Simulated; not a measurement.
# Single-point calculation of C$_{2}$H$_{4}$OS

The run: single-point calculation of C$_{2}$H$_{4}$OS, SMILES C=C(O)S. Method and program: RKS wB97M-V/def2-TZVPP.

The geometry is a minimum found at another level. The geometry comes from this level: PBE0-D4/def2-TZVP.

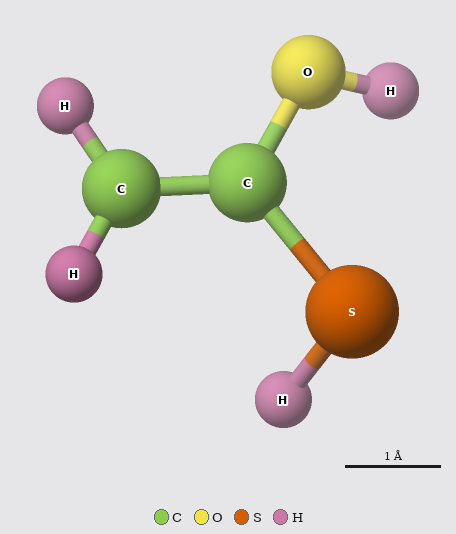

Fig. 1: The structure as given in the input (ball-and-stick view, seen on its broad side). Bond lengths as drawn: C–C 1.33 Å, C–H 1.08 Å, C–O 1.35 Å, C–S 1.78 Å, H–O 0.96 Å and H–S 1.34 Å.

Input:
```yaml
crystal:
  periodic: [false, false, false]
  atoms:
    - {symbol: C, position_ang: [-0.617172, 0.868755, -0.474085]}
    - {symbol: C, position_ang: [0.250120, 0.068921, 0.132946]}
    - {symbol: O, position_ang: [1.583291, 0.305559, 0.095074]}
    - {symbol: S, position_ang: [-0.179878, -1.341446, 1.123006]}
    - {symbol: H, position_ang: [-0.254674, 1.670956, -1.103865]}
    - {symbol: H, position_ang: [-1.680539, 0.744491, -0.338015]}
    - {symbol: H, position_ang: [2.052668, -0.522228, 0.243398]}
    - {symbol: H, position_ang: [-1.153807, -1.795007, 0.321550]}
basis:
  gaussian: {orbitals: def2-TZVPP}
hamiltonian: {xc: {name: wB97M-V}}
```

Machine: 2 threads of Arm Neoverse V2, 95 GiB of memory available, shared host.

Launch command:
```bash
dft run in.yaml --threads 2 --pin off --events-out ev --progress --plain --max-ram 4352MiB
```

Log:
```
Functional definition: wB97M-V
  name "wB97M-V"
  cite "Mardirossian & Head-Gordon, J. Chem. Phys. 144, 214110 (2016) doi:10.1063/1.4952647"
  cite "Becke, J. Chem. Phys. 107, 8554 (1997) doi:10.1063/1.475007"
  cite "Vydrov & Van Voorhis, J. Chem. Phys. 133, 244103 (2010) doi:10.1063/1.3521275"
  # Of w^i u^j: cxij and so on, Table III.
  parameter omega = 0.3/bohr
  parameter cx = 0.15
  parameter cx01 = 1.007
  parameter cx10 = 0.259
  parameter css00 = 0.443
  parameter css04 = -1.437
  parameter css10 = -4.535
  parameter css20 = -3.390
  parameter css43 = 4.278
  parameter cos00 = 1.000
  parameter cos10 = 1.358
  parameter cos20 = 2.924
  parameter cos21 = -8.812
  parameter cos60 = -1.390
  parameter cos61 = 9.142
  parameter b = 6.0
  parameter c = 0.01
  gx(w, u) = 1 - cx + cx01*u + cx10*w
  gss(w, u) = css00 + css04*u^4 + css10*w + css20*w^2 + css43*w^4*u^3
  gos(w, u) = cos00 + cos10*w + (cos20 + cos21*u)*w^2 + (cos60 + cos61*u)*w^6
  exchange = spin_sum(e_x_unif_sr(omega)*gx(b97_w, b97_u_x)) + cx*exact_x_sr(omega) + exact_x_lr(omega)
  correlation = spin_sum(e_c_pw_mod_same_spin*gss(b97_w, b97_u_same))
      + integral(e_c_pw_mod_opposite_spin*gos(b97_w_opposite, b97_u_opposite)) + vv10(b, c)
1038 factors; their error is unknown
233 factors; integrals over basis functions are off by at most 1.0e-5 eV
mean field evaluation 1: about -15015.9315 eV, gradient 4.8e1 eV
mean field evaluation 2: about -15017.1514 eV, gradient 4.4e1 eV
mean field evaluation 4: about -15020.6550 eV, gradient 2.2e0 eV
mean field evaluation 8: about -15020.6746 eV, gradient 8.7e-2 eV
mean field evaluation 16: about -15020.6765 eV, gradient 8.2e-5 eV
mean field -15020.67645409 eV, -551.9996783077 hartree, gradient 8.2e-5 eV, S^2 0.000000; 0 other end points of the search recorded, 0 dependent functions left out
reference -15020.67649346 eV, -551.9996797546 hartree; 20, 20 occupied and 171, 171 virtual orbitals, 1038 factors
Total energy: -15020.67649346 eV, -551.9996797546 hartree
```

Results in brief:

- outcome: converged
- total energy: −15020.6765 eV
- SCF solution under orbital rotations: stable
- wall time: 8.5 s (CPU time 17 s)
- peak memory: 0.5 GiB
